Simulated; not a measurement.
# LaVO₃: spin-wave dispersion

LaVO₃ (space group Pnma, No. 62), with a = 5.558 Å, b = 7.834 Å and c = 5.549 Å. Magnons computed with PBEsol with a Hubbard term (U − J = 3.2 eV on V, a chosen value on which the result depends), from exchange couplings between the atomic moments.

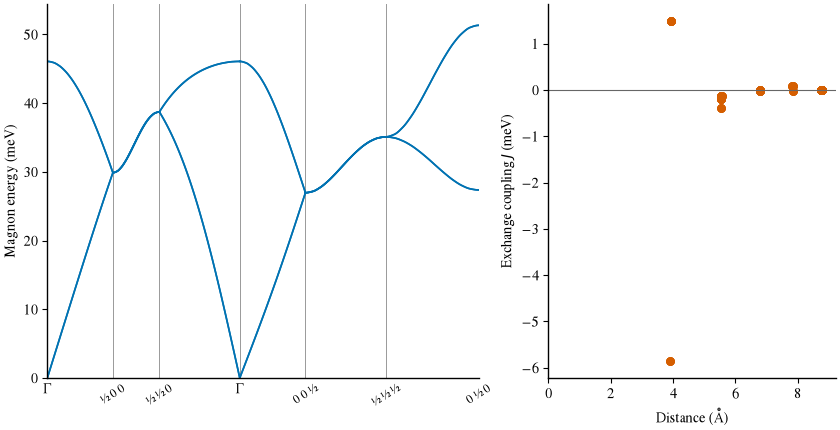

The order computed is antiferromagnetic, with moments of 1.49 μB on V. It is the lowest of the few orders that were tried for this material, which needn't be the order found in nature. Four branches, one for each magnetic atom of the cell and coinciding in pairs, reach up to 51.3 meV, at (0, ½, 0). From Γ towards (½, 0, 0) the energy starts out roughly in proportion to the wavevector, as it should in an antiferromagnet. The right-hand panel shows the strongest couplings. The largest, −5.9 meV between V atoms 3.92 Å apart, favours antiparallel moments. Energies are minus the sum of J e·e′ over all pairs, each counted twice, with unit vectors e. Points other than Γ are given in units of the reciprocal lattice vectors of the cell. The energy of a magnon is set by couplings divided by the moment that turns. Here that is 2.0 μB an atom, more than the 1.5 μB inside the region counted as the atom: part of the spin density lies outside it. Spin–orbit coupling, which would open a small gap at Γ, is left out.

The run (SCF, exchange couplings and bands, from a saved state, PBEsol+U, spin-polarised, LaVO3, 20 atoms, k-mesh 6×4×6, cutoff 420 eV) took 3 min on 1 × NVIDIA GB200 (shared by up to 2 runs) with 32 threads of Arm Neoverse V2, shared host. The earlier runs whose files it reads are not counted.
